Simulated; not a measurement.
# C2H5Sn+: energies and forces away from the minimum, part 2 of 2

Gaussian basis. Earlier steps stand in the parts before.

**6. Structure 3, width 0.02 Å**

Input file pbe-tzvpp/in.yaml:

```yaml
crystal:
  periodic: [false, false, false]
  atoms:
    - {symbol: C, position_ang: [-0.983515, 0.371904, -0.951136]}
    - {symbol: C, position_ang: [0.161287, 0.470817, -1.365398]}
    - {symbol: Sn, position_ang: [0.376714, -0.404399, 1.068303]}
    - {symbol: H, position_ang: [-2.037221, 0.353323, -0.689577]}
    - {symbol: H, position_ang: [1.162247, 0.580481, -1.822144]}
    - {symbol: H, position_ang: [-0.270432, 0.811619, 2.042544]}
    - {symbol: H, position_ang: [2.013171, -0.290258, 0.702075]}
    - {symbol: H, position_ang: [-0.374878, -1.910269, 1.011550]}
basis:
  gaussian: {orbitals: def2-TZVPP}
total_charge: 1
hamiltonian: {xc: pbe, dispersion: d4}
output: {forces: true}
```

r2scan-tzvpp/in.yaml differs from pbe-tzvpp/in.yaml so:

```diff
-hamiltonian: {xc: pbe, dispersion: d4}
+hamiltonian: {xc: r2scan, dispersion: d4}
```

pbe0-tzvpp/in.yaml:

```diff
-hamiltonian: {xc: pbe, dispersion: d4}
-output: {forces: true}
+hamiltonian: {xc: pbe0, dispersion: d4}
+output: {forces: true, orbitals: {seedname: orbitals}}
```

wb97mv-tzvpp/in.yaml:

```diff
-hamiltonian: {xc: pbe, dispersion: d4}
+hamiltonian: {xc: {name: wB97M-V}}
```

ccsdt-tzvpp/in.yaml:

```diff
-hamiltonian: {xc: pbe, dispersion: d4}
+correlation: {method: ccsd_t}
```

The same command starts each run, in its folder.

Started as:

```sh
$ dft run in.yaml --threads 2 --pin off --events-out ev --progress --plain --max-ram 4352MiB
```

Log of pbe-tzvpp, cut to the lines that bear on the results:

```text
Functional definition: PBE
  name "PBE"
  cite "Perdew, Burke & Ernzerhof, Phys. Rev. Lett. 77, 3865 (1996) doi:10.1103/PhysRevLett.77.3865"
  parent pbe
[...]
1043 factors; their error is unknown
[...]
mean field -7974.32178881 eV, -293.0509205495 hartree, gradient 4.6e-5 eV, S^2 0.000000; 0 other end points of the search recorded, 0 dependent functions left out
[...]
Atom 4 at     1.162247     0.580481    -1.822144 Å, force    -0.842370    -0.088109     0.366123 eV/Å
Atom 5 at    -0.270432     0.811619     2.042544 Å, force    -0.073733     0.120455     0.095873 eV/Å
Atom 6 at     2.013171    -0.290258     0.702075 Å, force     0.272528    -0.024634    -0.048242 eV/Å
Atom 7 at    -0.374878    -1.910269     1.011550 Å, force    -0.051114    -0.198112     0.016809 eV/Å
Dipole moment:    -0.135949     0.156365    -0.424891 e Å
```

Output in r2scan-tzvpp:

```text
[... 5 set-up lines as earlier in the session ...]
  parameter k0 = 0.174
  parameter k1 = 0.065
  parameter a1 = 4.9479
  exchange = r2scan_x(k0 = k0, k1 = k1, a1 = a1)
  correlation = r2scan_c
1043 factors; their error is unknown
mean field evaluation 1: about -7968.4323 eV, gradient 6.3e1 eV
mean field evaluation 2: about -7949.8387 eV, gradient 9.5e1 eV
mean field evaluation 4: about -7978.2101 eV, gradient 6.0e0 eV
mean field evaluation 8: about -7978.2802 eV, gradient 2.0e-1 eV
mean field evaluation 16: about -7978.2639 eV, gradient 7.9e-3 eV
mean field -7978.26393605 eV, -293.1957917882 hartree, gradient 6.4e-5 eV, S^2 0.000000; 0 other end points of the search recorded, 0 dependent functions left out
the calculation of the forces begins
reference -7978.26394937 eV, -293.1957922778 hartree; 19, 19 occupied and 163, 163 virtual orbitals, 1043 factors
Total energy: -7978.29084075 eV, -293.1967805180 hartree
Atom 0 at    -0.983515     0.371904    -0.951136 Å, force     0.378143     0.119182    -0.115096 eV/Å
Atom 1 at     0.161287     0.470817    -1.365398 Å, force     0.238373     0.039521    -0.209079 eV/Å
Atom 2 at     0.376714    -0.404399     1.068303 Å, force    -0.139753     0.080960    -0.060644 eV/Å
Atom 3 at    -2.037221     0.353323    -0.689577 Å, force     0.471140    -0.024967    -0.129014 eV/Å
Atom 4 at     1.162247     0.580481    -1.822144 Å, force    -1.070740    -0.119647     0.485995 eV/Å
Atom 5 at    -0.270432     0.811619     2.042544 Å, force     0.006236    -0.036320    -0.018623 eV/Å
Atom 6 at     2.013171    -0.290258     0.702075 Å, force     0.071362    -0.046511     0.011889 eV/Å
Atom 7 at    -0.374878    -1.910269     1.011550 Å, force     0.045239    -0.012218     0.034572 eV/Å
Dipole moment:    -0.139229     0.159680    -0.434195 e Å
```

Log of pbe0-tzvpp, cut to the lines that bear on the results:

```text
[... 5 set-up lines as earlier in the session ...]
[...]
1116 factors; their error is unknown
[...]
mean field -7974.82104142 eV, -293.0692677444 hartree, gradient 5.9e-5 eV, S^2 0.000000; 0 other end points of the search recorded, 0 dependent functions left out
[...]
Atom 4 at     1.162247     0.580481    -1.822144 Å, force    -1.052588    -0.114741     0.474652 eV/Å
Atom 5 at    -0.270432     0.811619     2.042544 Å, force    -0.003412    -0.026718    -0.009840 eV/Å
Atom 6 at     2.013171    -0.290258     0.702075 Å, force     0.088952    -0.043432     0.000746 eV/Å
Atom 7 at    -0.374878    -1.910269     1.011550 Å, force     0.034516    -0.025154     0.034118 eV/Å
Dipole moment:    -0.136143     0.156462    -0.425947 e Å
```

Log of wb97mv-tzvpp, cut to the lines that bear on the results:

```text
[... 5 set-up lines as earlier in the session ...]
  # Of w^i u^j: cxij and so on, Table III.
[...]
  gx(w, u) = 1 - cx + cx01*u + cx10*w
[...]
Atom 4 at     1.162247     0.580481    -1.822144 Å, force    -1.095165    -0.118205     0.493716 eV/Å
Atom 5 at    -0.270432     0.811619     2.042544 Å, force     0.048208    -0.133658    -0.090337 eV/Å
Atom 6 at     2.013171    -0.290258     0.702075 Å, force    -0.047692    -0.057544     0.040698 eV/Å
Atom 7 at    -0.374878    -1.910269     1.011550 Å, force     0.096353     0.102822     0.043593 eV/Å
Dipole moment:    -0.135273     0.154211    -0.419967 e Å
```

Output in ccsdt-tzvpp, cut to the lines that bear on the results:

```text
[... 4 set-up lines as earlier in the session ...]
[...]
1223 factors; integrals over basis functions are off by at most 1.2e-3 eV
[...]
mean field -7936.92951386 eV, -291.6767797903 hartree, gradient 1.5e-6 eV, S^2 0.000000; 0 other end points of the search recorded, 0 dependent functions left out
[...]
Atom 4 at     1.162247     0.580481    -1.822144 Å, force    -1.049287    -0.122215     0.489346 eV/Å
Atom 5 at    -0.270432     0.811619     2.042544 Å, force     0.047003    -0.137781    -0.102314 eV/Å
Atom 6 at     2.013171    -0.290258     0.702075 Å, force    -0.059809    -0.056119     0.038566 eV/Å
Atom 7 at    -0.374878    -1.910269     1.011550 Å, force     0.095063     0.113838     0.036940 eV/Å
Dipole moment:    -0.130910     0.148468    -0.404768 e Å
```

Wall times: 1.4 s (pbe-tzvpp), 2.4 s (r2scan-tzvpp), 2.5 s (pbe0-tzvpp), 6 s (wb97mv-tzvpp), 3.5 min (ccsdt-tzvpp) on 2 threads of Intel Xeon 6975P-C, shared host; peak memory 3.6 GiB.

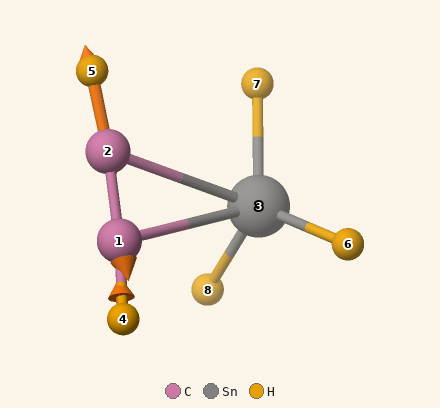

Forces at CCSD(T); the longest arrow is 1.16 eV/Å.

| method | RMS force component (eV/Å) | RMS error against CCSD(T) (eV/Å) | angle to CCSD(T) forces (°) |
| --- | --- | --- | --- |
| PBE-D4 | 0.285 | 0.157 | 24.5 |
| r2SCAN-D4 | 0.285 | 0.249 | 43.1 |
| PBE0-D4 | 0.293 | 0.322 | 57.6 |
| wB97M-V | 0.328 | 0.378 | 65.9 |
| CCSD(T) | 0.363 | reference | reference |

**7. Structure 4, width 0.09 Å**

Input file pbe-tzvpp/in.yaml:

```yaml
crystal:
  periodic: [false, false, false]
  atoms:
    - {symbol: C, position_ang: [-0.861105, 0.407759, -0.991157]}
    - {symbol: C, position_ang: [0.091257, 0.537458, -1.439174]}
    - {symbol: Sn, position_ang: [0.379870, -0.481044, 0.996070]}
    - {symbol: H, position_ang: [-2.078096, 0.321928, -0.662424]}
    - {symbol: H, position_ang: [1.022290, 0.738756, -1.839981]}
    - {symbol: H, position_ang: [-0.333628, 0.916551, 2.317727]}
    - {symbol: H, position_ang: [2.094649, -0.323796, 0.523938]}
    - {symbol: H, position_ang: [-0.449000, -1.895853, 1.058135]}
basis:
  gaussian: {orbitals: def2-TZVPP}
total_charge: 1
hamiltonian: {xc: pbe, dispersion: d4}
output: {forces: true}
```

r2scan-tzvpp/in.yaml, as changes to pbe-tzvpp/in.yaml:

```diff
-hamiltonian: {xc: pbe, dispersion: d4}
+hamiltonian: {xc: r2scan, dispersion: d4}
```

pbe0-tzvpp/in.yaml:

```diff
-hamiltonian: {xc: pbe, dispersion: d4}
-output: {forces: true}
+hamiltonian: {xc: pbe0, dispersion: d4}
+output: {forces: true, orbitals: {seedname: orbitals}}
```

wb97mv-tzvpp/in.yaml:

```diff
-hamiltonian: {xc: pbe, dispersion: d4}
+hamiltonian: {xc: {name: wB97M-V}}
```

ccsdt-tzvpp/in.yaml:

```diff
-hamiltonian: {xc: pbe, dispersion: d4}
+correlation: {method: ccsd_t}
```

One command serves all of them, each in its own folder.

Started as:

```sh
$ dft run in.yaml --threads 2 --pin off --events-out ev --progress --plain --max-ram 4352MiB
```

pbe-tzvpp printed, cut to the lines that bear on the results:

```text
[... 4 set-up lines as earlier in the session ...]
[...]
1043 factors; their error is unknown
[...]
mean field -7971.47332384 eV, -292.9462413924 hartree, gradient 4.5e-5 eV, S^2 0.000000; 0 other end points of the search recorded, 0 dependent functions left out
[...]
Atom 4 at     1.022290     0.738756    -1.839981 Å, force     1.475599     0.218790    -0.836881 eV/Å
Atom 5 at    -0.333628     0.916551     2.317727 Å, force     0.866635    -1.571918    -1.631281 eV/Å
Atom 6 at     2.094649    -0.323796     0.523938 Å, force    -0.949954    -0.155770     0.287444 eV/Å
Atom 7 at    -0.449000    -1.895853     1.058135 Å, force    -0.430719    -0.901957    -0.126026 eV/Å
Dipole moment:    -0.168387     0.106376    -0.384075 e Å
```

Output in r2scan-tzvpp, cut to the lines that bear on the results:

```text
[... 5 set-up lines as earlier in the session ...]
[...]
1043 factors; their error is unknown
[...]
Atom 4 at     1.022290     0.738756    -1.839981 Å, force     1.232708     0.156931    -0.727835 eV/Å
Atom 5 at    -0.333628     0.916551     2.317727 Å, force     0.953150    -1.734826    -1.787813 eV/Å
Atom 6 at     2.094649    -0.323796     0.523938 Å, force    -1.163775    -0.183422     0.358558 eV/Å
Atom 7 at    -0.449000    -1.895853     1.058135 Å, force    -0.316548    -0.719520    -0.135585 eV/Å
Dipole moment:    -0.171747     0.105210    -0.394973 e Å
```

Log of pbe0-tzvpp, cut to the lines that bear on the results:

```text
[... 5 set-up lines as earlier in the session ...]
[...]
1116 factors; their error is unknown
[...]
mean field -7971.99134827 eV, -292.9652784391 hartree, gradient 3.7e-5 eV, S^2 0.000000; 0 other end points of the search recorded, 0 dependent functions left out
[...]
Atom 4 at     1.022290     0.738756    -1.839981 Å, force     1.280649     0.167709    -0.761516 eV/Å
Atom 5 at    -0.333628     0.916551     2.317727 Å, force     0.965911    -1.760580    -1.814946 eV/Å
Atom 6 at     2.094649    -0.323796     0.523938 Å, force    -1.176548    -0.181075     0.357555 eV/Å
Atom 7 at    -0.449000    -1.895853     1.058135 Å, force    -0.324229    -0.728813    -0.135393 eV/Å
Dipole moment:    -0.166438     0.101919    -0.381854 e Å
```

Log of wb97mv-tzvpp, cut to the lines that bear on the results:

```text
[... 5 set-up lines as earlier in the session ...]
  # Of w^i u^j: cxij and so on, Table III.
[...]
  gx(w, u) = 1 - cx + cx01*u + cx10*w
[...]
Atom 4 at     1.022290     0.738756    -1.839981 Å, force     1.211682     0.155691    -0.737907 eV/Å
Atom 5 at    -0.333628     0.916551     2.317727 Å, force     1.032877    -1.892897    -1.939935 eV/Å
Atom 6 at     2.094649    -0.323796     0.523938 Å, force    -1.329215    -0.200277     0.404199 eV/Å
Atom 7 at    -0.449000    -1.895853     1.058135 Å, force    -0.240998    -0.592079    -0.140344 eV/Å
Dipole moment:    -0.163712     0.095951    -0.378704 e Å
```

ccsdt-tzvpp printed, cut to the lines that bear on the results:

```text
[... 4 set-up lines as earlier in the session ...]
[...]
1227 factors; integrals over basis functions are off by at most 1.1e-3 eV
[...]
mean field -7934.23465251 eV, -291.5777454623 hartree, gradient 1.4e-6 eV, S^2 0.000000; 0 other end points of the search recorded, 0 dependent functions left out
[...]
Atom 4 at     1.022290     0.738756    -1.839981 Å, force     1.272532     0.161150    -0.736014 eV/Å
Atom 5 at    -0.333628     0.916551     2.317727 Å, force     0.974060    -1.790157    -1.841003 eV/Å
Atom 6 at     2.094649    -0.323796     0.523938 Å, force    -1.301205    -0.201709     0.383283 eV/Å
Atom 7 at    -0.449000    -1.895853     1.058135 Å, force    -0.242673    -0.590540    -0.150453 eV/Å
Dipole moment:    -0.157197     0.097814    -0.361198 e Å
```

Wall times: 1.4 s (pbe-tzvpp), 2.3 s (r2scan-tzvpp), 2.5 s (pbe0-tzvpp), 5.5 s (wb97mv-tzvpp), 3.6 min (ccsdt-tzvpp) on 2 threads of Intel Xeon 6975P-C, shared host; peak memory 3.6 GiB.

The fields below are evaluated on a grid from the run's orbitals.

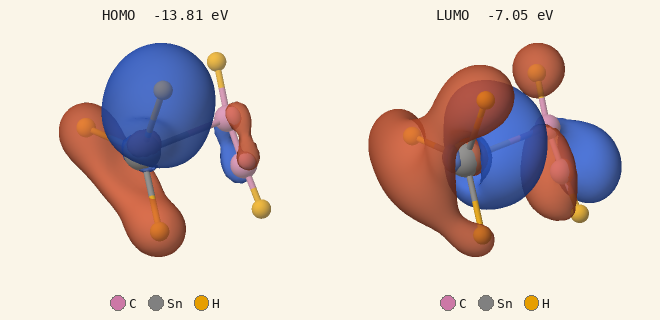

Frontier orbitals at PBE0-D4/def2-TZVPP; each surface holds 70 % of the orbital's density, blue and red mark the sign.

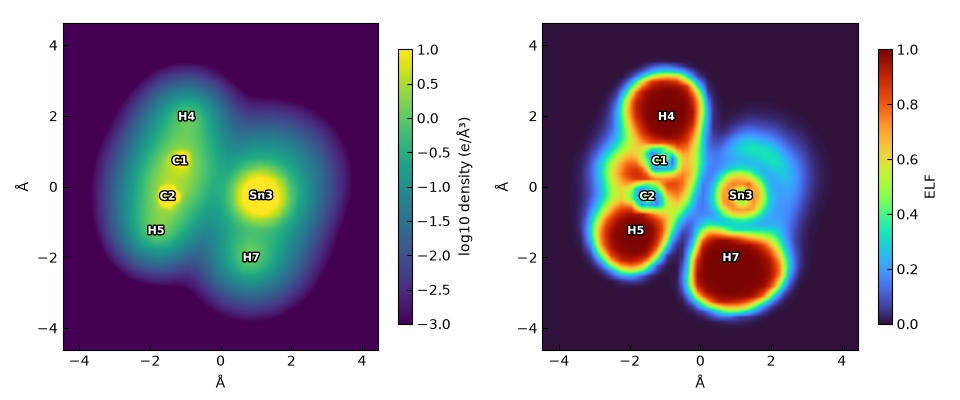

Density (left) and ELF (right) in a plane through or near 6 of the atoms.

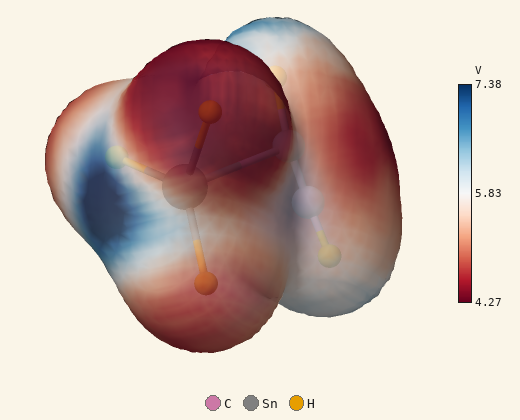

Electrostatic potential on the surface of density 0.002 e/bohr³; red is low, blue high. It runs from 4.27 to 7.38 V.

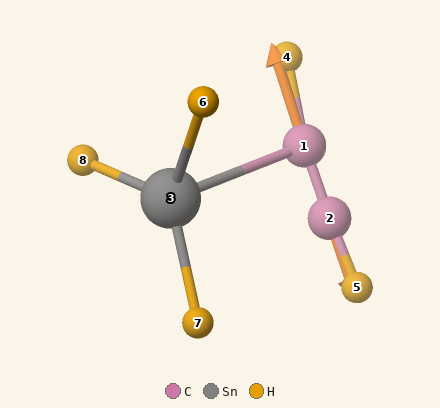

Forces at CCSD(T); the longest arrow is 29.65 eV/Å.

| method | RMS force component (eV/Å) | RMS error against CCSD(T) (eV/Å) | angle to CCSD(T) forces (°) |
| --- | --- | --- | --- |
| PBE-D4 | 7.721 | 0.196 | 1.0 |
| r2SCAN-D4 | 7.602 | 0.268 | 0.5 |
| PBE0-D4 | 7.565 | 0.309 | 0.6 |
| wB97M-V | 7.515 | 0.362 | 0.8 |
| CCSD(T) | 7.861 | reference | reference |

**8. All structures together**

Energy above the minimum (kJ/mol):

| structure | width (Å) | PBE-D4 | r2SCAN-D4 | PBE0-D4 | wB97M-V | Hartree-Fock | MP2 | CCSD | CCSD(T) |
| --- | --- | --- | --- | --- | --- | --- | --- | --- | --- |
| 1 | 0.06 | 89.8 | 88.6 | 88.0 | 87.8 | 80.2 | 100.0 | 92.7 | 95.6 |
| 2 | 0.12 | 227.0 | 229.4 | 227.7 | 228.5 | 237.1 | 245.7 | 237.1 | 239.6 |
| 3 | 0.02 | 0.9 | 3.0 | 3.1 | 3.6 | 7.1 | 2.0 | 2.9 | 1.9 |
| 4 | 0.09 | 275.7 | 277.4 | 276.1 | 279.5 | 267.1 | 309.0 | 290.6 | 295.6 |

What each level costs and misses (shared host):

| method | mean energy error from CCSD(T) (kJ/mol) | mean time a point |
| --- | --- | --- |
| PBE-D4 | 9.8 | 1.5 s |
| r2SCAN-D4 | 9.1 | 2.3 s |
| PBE0-D4 | 10.1 | 2.4 s |
| wB97M-V | 9.2 | 5.8 s |
| Hartree-Fock | 12.9 | part of the CCSD(T) run |
| MP2 | 6.0 | part of the CCSD(T) run |
| CCSD | 2.8 | part of the CCSD(T) run |
| CCSD(T) | 0 | 3.7 min |

The best functional, r2SCAN-D4, misses by 9.1 kJ/mol and takes 2.3 s a point, against 3.7 min for CCSD(T).

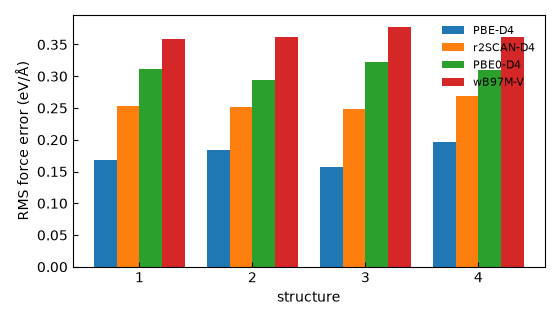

Force errors against CCSD(T).

**9. What came out**

The summary covers parts 1 to 2.

```
                         quantity                                                                                              value
energy above the minimum, CCSD(T)                                                                     95.6, 239.6, 1.9, 295.6 kJ/mol
                mean energy error  PBE-D4 9.8, r2SCAN-D4 9.1, PBE0-D4 10.1, wB97M-V 9.2, Hartree-Fock 12.9, MP2 6.0, CCSD 2.8 kJ/mol
             mean RMS force error                                   PBE-D4 0.176, r2SCAN-D4 0.256, PBE0-D4 0.309, wB97M-V 0.365 eV/Å
            largest T1 diagnostic                                                                                              0.013
```

CCSD gives the best energies and Hartree-Fock the worst. For forces PBE-D4 is best, off by 4 % of the typical force, and wB97M-V worst (8 %); with few structures and a triple-zeta reference, gaps of a few points rank nothing.
